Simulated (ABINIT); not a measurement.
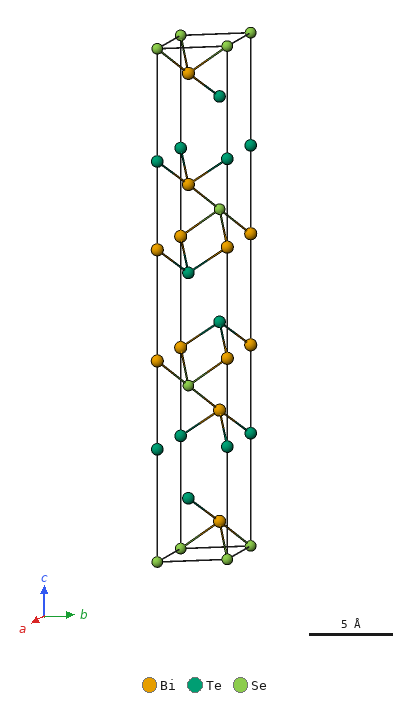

**Figure 1.** The structure (ball-and-stick view of the cell 3 times as large as that of the calculation, set on its symmetry axes, seen slightly off an axis). An atom can appear more than once, as a periodic image.

# Run report: Bi₂Te₂Se, dielectric calculation (part 1 of 3)

Bi₂Te₂Se (R-3m, 5 atoms in the cell), computed with Kohn-Sham DFT of a periodic cell, LDA, HGH LDA, no spin polarisation (ABINIT 10.8.3).

The structure derives from a Materials Project entry.

Input file:
```
# Datasets
ndtset 3

# Pseudopotentials
pp_dirpath "./"
pseudos "Bi.hgh, Te.hgh, Se.hgh"

# Structure
acell 3*1.0
rprim
     4.0836391235     2.3576901473    20.0038305433
    -4.0836391235     2.3576901473    20.0038305433
     0.0000000000    -4.7153802945    20.0038305433
ntypat 3
znucl 83 52 34
natom 5
typat 1 1 2 2 3
xred
   0.3917212400   0.3917212400   0.3917212400
   0.6082787600   0.6082787600   0.6082787600
   0.7804048700   0.7804048700   0.7804048700
   0.2195951300   0.2195951300   0.2195951300
            0.0            0.0            0.0

# Plane-wave basis
ecut 598.650497 eV

# k points
ngkpt 4 4 4
nshiftk 1
shiftk 0.0 0.0 0.0

# Exchange and correlation
ixc 7

# Bands and occupations
nband 14
occopt 1

# SCF cycle
nstep 80
diemac 6.0

# Output
prteig 0
prtebands 0
prtwf 0
prtden 0
prtpot 0

# Dataset 1: ground state
kptopt1 1
tolvrs1 1.0e-15
prtwf1 1

# Dataset 2: derivatives of the wave functions by k
iscf2 -3
rfelfd2 2
rfdir2 1 1 1
getwfk2 1
kptopt2 2
nqpt2 1
qpt2 0.0 0.0 0.0
tolwfr2 1.0e-18
prtwf2 1

# Dataset 3: response at q = 0 to electric field
rfelfd3 3
rfdir3 1 1 1
getwfk3 1
getddk3 2
kptopt3 2
nqpt3 1
qpt3 0.0 0.0 0.0
tolvrs3 1.0e-8
```

File mrgddb.in:
```
merged_DDB
Bi2Te2Se
2
runo_DS1_DDB
runo_DS3_DDB
```

File anaddb.abi:
```
ddb_filepath "merged_DDB"
output_file "anaddb.abo"
outdata_prefix "ana"
asr 1
chneut 1
dipdip 1
dieflag 2
enunit 0
```

Run on 4 threads of Intel Xeon (Granite Rapids), 128 GiB of memory available, shared host.

Launched with:
```bash
mpirun --bind-to none -np 4 abinit run.abi > log 2>&1
mrgddb < mrgddb.in > mrgddb.log 2>&1
anaddb anaddb.abi > anaddb.log 2>&1
```

Output:
```
.Version 10.8.3 of ABINIT
 DATASET    1 : space group R-3 m (#166); Bravais hR (rhombohedral)
================================================================================
 Values of the parameters that define the memory need for DATASET  1.
     intxc =       0    ionmov =       0      iscf =       7    lmnmax =       6
     lnmax =       6     mgfft =      90  mpssoang =       3    mqgrid =    3001
     natom =       5  nloc_mem =       1    nspden =       1   nspinor =       1
    nsppol =       1      nsym =      12    n1xccc =       0    ntypat =       3
    occopt =       1   xclevel =       1
       mpw =        5733          nfft =      729000          nkpt =          13
================================================================================
================================================================================

 DATASET    2 : space group R-3 m (#166); Bravais hR (rhombohedral)
================================================================================
 Values of the parameters that define the memory need for DATASET  2 (RF).
     intxc =       0      iscf =      -3    lmnmax =       6     lnmax =       6
     mgfft =      90  mpssoang =       3    mqgrid =    3001     natom =       5
  nloc_mem =       1    nspden =       1   nspinor =       1    nsppol =       1
      nsym =      12    n1xccc =       0    ntypat =       3    occopt =       1
   xclevel =       1
      nfft =      729000          nkpt =          36
================================================================================
================================================================================

 DATASET    3 : space group R-3 m (#166); Bravais hR (rhombohedral)
================================================================================
 Values of the parameters that define the memory need for DATASET  3 (RF).
     intxc =       0      iscf =       7    lmnmax =       6     lnmax =       6
     mgfft =      90  mpssoang =       3    mqgrid =    3001     natom =       5
  nloc_mem =       1    nspden =       1   nspinor =       1    nsppol =       1
      nsym =      12    n1xccc =       0    ntypat =       3    occopt =       1
   xclevel =       1
      nfft =      729000          nkpt =          36
================================================================================
================================================================================

--------------------------------------------------------------------------------
------------- Echo of variables that govern the present computation ------------
--------------------------------------------------------------------------------
 -outvars: echo values of preprocessed input variables --------
            acell      1.0000000000E+00  1.0000000000E+00  1.0000000000E+00 Bohr
              amu      2.08980370E+02  1.27600000E+02  7.89600000E+01
           diemac      6.00000000E+00
             ecut      2.20000000E+01 Hartree
           getddk1          0
           getddk2          0
           getddk3          2
           getwfk1          0
           getwfk2          1
           getwfk3          1
             iscf1          7
             iscf2         -3
             iscf3          7
              ixc           7
           jdtset        1    2    3
           kptopt1          1
           kptopt2          2
           kptopt3          2
         kptrlatt        4    0    0      0    4    0      0    0    4
          kptrlen      3.26691130E+01
            natom           5
            nband1         14
            nband2         14
            nband3         14
           ndtset           3
            ngfft          90      90      90
             nkpt1         13
             nkpt2         36
             nkpt3         36
             nqpt1          0
             nqpt2          1
             nqpt3          1
            nstep          80
             nsym          12
           ntypat           3
        optdriver1          0
        optdriver2          1
        optdriver3          1
           prtden           0
        prtebands           0
           prteig           0
            prtwf1          1
            prtwf2          1
            prtwf3          0
           rfelfd1          0
           rfelfd2          2
           rfelfd3          3
            rprim      4.0836391235E+00  2.3576901473E+00  2.0003830543E+01
                      -4.0836391235E+00  2.3576901473E+00  2.0003830543E+01
                       0.0000000000E+00 -4.7153802945E+00  2.0003830543E+01
          spgroup         166
           tolvrs1     1.00000000E-15
           tolvrs2     0.00000000E+00
           tolvrs3     1.00000000E-08
           tolwfr1     0.00000000E+00
           tolwfr2     1.00000000E-18
           tolwfr3     0.00000000E+00
            typat      1  1  2  2  3
           xangst      1.7856938961E-16  2.0729030247E-11  1.2439779285E+01
                      -4.8783849930E-17  3.2189005659E-11  1.9316934456E+01
                      -3.5199047316E-16  4.1297420696E-11  2.4783094059E+01
                       3.1730177135E-18  1.1620518724E-11  6.9736196824E+00
                       0.0000000000E+00  0.0000000000E+00  0.0000000000E+00
            xcart      3.3744724083E-16  3.9172190023E-11  2.3507775916E+01
                      -9.2188115735E-17  6.0828404961E-11  3.6503715714E+01
                      -6.6516559320E-16  7.8040814823E-11  4.6833260324E+01
                       5.9961344712E-18  2.1959597829E-11  1.3178231306E+01
                       0.0000000000E+00  0.0000000000E+00  0.0000000000E+00
             xred      3.9172124000E-01  3.9172124000E-01  3.9172124000E-01
                       6.0827876000E-01  6.0827876000E-01  6.0827876000E-01
                       7.8040487000E-01  7.8040487000E-01  7.8040487000E-01
                       2.1959513000E-01  2.1959513000E-01  2.1959513000E-01
                       0.0000000000E+00  0.0000000000E+00  0.0000000000E+00
            znucl       83.00000   52.00000   34.00000

================================================================================

 chkinp: Checking input parameters for consistency, jdtset=   1.

 chkinp: Checking input parameters for consistency, jdtset=   2.

 chkinp: Checking input parameters for consistency, jdtset=   3.

================================================================================
== DATASET  1 ==================================================================

--- !DatasetInfo
iteration_state: {dtset: 1, }
dimensions: {natom: 5, nkpt: 13, mband: 14, nsppol: 1, nspinor: 1, nspden: 1, mpw: 5733, }
cutoff_energies: {ecut:  22.0, pawecutdg:  -1.0, }
electrons: {nelect:   2.80000000E+01, charge:   0.00000000E+00, occopt:   1.00000000E+00, tsmear:   1.00000000E-02, }
meta: {optdriver: 0, ionmov: 0, optcell: 0, iscf: 7, paral_kgb: 0, }
...

 Exchange-correlation functional for the present dataset will be:
  LDA: Perdew-Wang 92 LSD fit to Ceperley-Alder data - ixc=7
  J.P.Perdew and Y.Wang, PRB 45, 13244 (1992)

 Real(R)+Recip(G) space primitive vectors, cartesian coordinates (Bohr,Bohr^-1):
 R(1)=  4.0836391  2.3576901 20.0038305  G(1)=  0.1224398  0.0706907  0.0166635
 R(2)= -4.0836391  2.3576901 20.0038305  G(2)= -0.1224398  0.0706907  0.0166635
 R(3)=  0.0000000 -4.7153803 20.0038305  G(3)=  0.0000000 -0.1413813  0.0166635
 Unit cell volume ucvol=  1.1555760E+03 bohr^3
 Angles (23,13,12)=  2.29215596E+01  2.29215596E+01  2.29215596E+01 degrees

 getcut: wavevector=  0.0000  0.0000  0.0000  ngfft=  90  90  90
         ecut(hartree)=     22.000   => boxcut(ratio)=   2.07492

--- Pseudopotential description ------------------------------------------------
- pspini: atom type   1  psp file is ./Bi.hgh
  83.00000   5.00000     10605                znucl, zion, pspdat
    3    1    2    0      2001   0.00000      pspcod,pspxc,lmax,lloc,mmax,r2well

 pspatm : COMMENT -
  the projectors are not normalized,
  so that the KB energies are not consistent with
  definition in PRB44, 8503 (1991).
  However, this does not influence the results obtained hereafter.

- pspini: atom type   2  psp file is ./Te.hgh
  52.00000   6.00000     10605                znucl, zion, pspdat
    3    1    2    0      2001   0.00000      pspcod,pspxc,lmax,lloc,mmax,r2well

 pspatm : COMMENT -
  the projectors are not normalized,
  so that the KB energies are not consistent with
  definition in PRB44, 8503 (1991).
  However, this does not influence the results obtained hereafter.

- pspini: atom type   3  psp file is ./Se.hgh
  34.00000   6.00000     10605                znucl, zion, pspdat
    3    1    2    0      2001   0.00000      pspcod,pspxc,lmax,lloc,mmax,r2well

 pspatm : COMMENT -
  the projectors are not normalized,
  so that the KB energies are not consistent with
  definition in PRB44, 8503 (1991).
  However, this does not influence the results obtained hereafter.

   4.49501250E+03                                ecore*ucvol(ha*bohr**3)
--------------------------------------------------------------------------------

================================================================================

--- !BeginCycle
iteration_state: {dtset: 1, }
solver: {iscf: 7, nstep: 80, nline: 4, wfoptalg: 0, }
tolerances: {tolvrs: 1.00E-15, }
...

     iter   Etot(hartree)      deltaE(h)  residm     vres2
 ETOT  1  -37.116690687994    -3.712E+01 4.265E-02 7.481E+03
 ETOT  2  -37.183891374674    -6.720E-02 9.243E-04 1.207E+04
 ETOT  3  -37.256297294572    -7.241E-02 1.197E-03 1.563E+03
 ETOT  4  -37.266688344773    -1.039E-02 9.488E-05 1.602E+01
 ETOT  5  -37.267008060688    -3.197E-04 3.764E-05 8.700E-01
 ETOT  6  -37.267022006171    -1.395E-05 2.249E-05 5.423E-02
 ETOT  7  -37.267026345300    -4.339E-06 3.977E-05 7.058E-03
 ETOT  8  -37.267034695297    -8.350E-06 9.454E-05 5.687E-03
 ETOT  9  -37.267052429864    -1.773E-05 1.984E-04 2.437E-02
 ETOT 10  -37.267087234088    -3.480E-05 4.091E-04 3.345E-02
 ETOT 11  -37.267144061362    -5.683E-05 6.478E-04 2.653E-01
 ETOT 12  -37.267220541967    -7.648E-05 8.879E-04 2.701E-01
 ETOT 13  -37.267295090919    -7.455E-05 8.144E-04 8.303E-01
 ETOT 14  -37.267355566445    -6.048E-05 6.805E-04 1.131E+00
 ETOT 15  -37.267394094377    -3.853E-05 4.120E-04 1.692E+00
 ETOT 16  -37.267416454794    -2.236E-05 2.656E-04 2.114E+00
 ETOT 17  -37.267427292134    -1.084E-05 1.364E-04 2.525E+00
 ETOT 18  -37.267437924370    -1.063E-05 7.855E-05 2.315E+00
 ETOT 19  -37.267441904229    -3.980E-06 3.833E-05 2.584E+00
 ETOT 20  -37.267435125715     6.779E-06 2.164E-05 4.423E+00
 ETOT 21  -37.267445204585    -1.008E-05 1.065E-05 2.792E+00
 ETOT 22  -37.267442391914     2.813E-06 5.929E-06 3.497E+00
 ETOT 23  -37.267452465151    -1.007E-05 2.958E-06 1.638E+00
 ETOT 24  -37.267453987956    -1.523E-06 1.624E-06 1.444E+00
 ETOT 25  -37.267463855493    -9.868E-06 7.541E-07 3.899E-03
 ETOT 26  -37.267463942473    -8.698E-08 4.739E-07 8.249E-03
 ETOT 27  -37.267464018738    -7.626E-08 2.021E-07 8.413E-04
 ETOT 28  -37.267464037915    -1.918E-08 1.319E-07 1.166E-05
 ETOT 29  -37.267464044699    -6.784E-09 5.655E-08 5.620E-08
 ETOT 30  -37.267464048239    -3.541E-09 3.691E-08 1.983E-07
 ETOT 31  -37.267464050111    -1.871E-09 1.584E-08 5.099E-08
 ETOT 32  -37.267464051098    -9.876E-10 1.031E-08 2.182E-08
 ETOT 33  -37.267464051620    -5.217E-10 4.433E-09 2.256E-10
 ETOT 34  -37.267464051897    -2.768E-10 2.882E-09 3.395E-09
 ETOT 35  -37.267464052042    -1.456E-10 1.241E-09 7.347E-11
 ETOT 36  -37.267464052118    -7.599E-11 8.055E-10 5.769E-10
 ETOT 37  -37.267464052158    -4.002E-11 3.472E-10 1.638E-10
 ETOT 38  -37.267464052180    -2.206E-11 2.252E-10 3.918E-11
 ETOT 39  -37.267464052193    -1.234E-11 9.719E-11 8.201E-11
 ETOT 40  -37.267464052197    -4.867E-12 6.300E-11 1.652E-12
 ETOT 41  -37.267464052201    -3.425E-12 2.721E-11 3.521E-11
 ETOT 42  -37.267464052204    -3.062E-12 1.763E-11 2.843E-12
 ETOT 43  -37.267464052204    -2.984E-13 7.621E-12 2.308E-11
 ETOT 44  -37.267464052205    -4.476E-13 4.933E-12 6.802E-12
 ETOT 45  -37.267464052203     1.208E-12 2.135E-12 1.857E-11
 ETOT 46  -37.267464052203     3.908E-13 1.381E-12 1.161E-11
 ETOT 47  -37.267464052203    -8.527E-14 5.981E-13 1.697E-11
 ETOT 48  -37.267464052206    -3.183E-12 3.868E-13 8.561E-12
 ETOT 49  -37.267464052204     1.933E-12 1.677E-13 2.453E-12
 ETOT 50  -37.267464052203     1.236E-12 1.083E-13 7.855E-14
 ETOT 51  -37.267464052205    -1.663E-12 4.703E-14 8.982E-13
 ETOT 52  -37.267464052205    -3.979E-13 3.035E-14 3.666E-12
 ETOT 53  -37.267464052204     1.471E-12 1.319E-14 3.373E-12
 ETOT 54  -37.267464052204    -2.487E-13 8.509E-15 4.238E-13
 ETOT 55  -37.267464052206    -2.103E-12 3.702E-15 2.639E-15
 ETOT 56  -37.267464052206     2.913E-13 2.386E-15 2.816E-16

 At SCF step   56       vres2   =  2.82E-16 < tolvrs=  1.00E-15 =>converged.

 Cartesian components of stress tensor (hartree/bohr^3)
  sigma(1 1)=  9.39359457E-05  sigma(3 2)= -5.76493939E-15
  sigma(2 2)=  9.39359456E-05  sigma(3 1)=  0.00000000E+00
  sigma(3 3)=  1.09560307E-04  sigma(2 1)=  0.00000000E+00
```
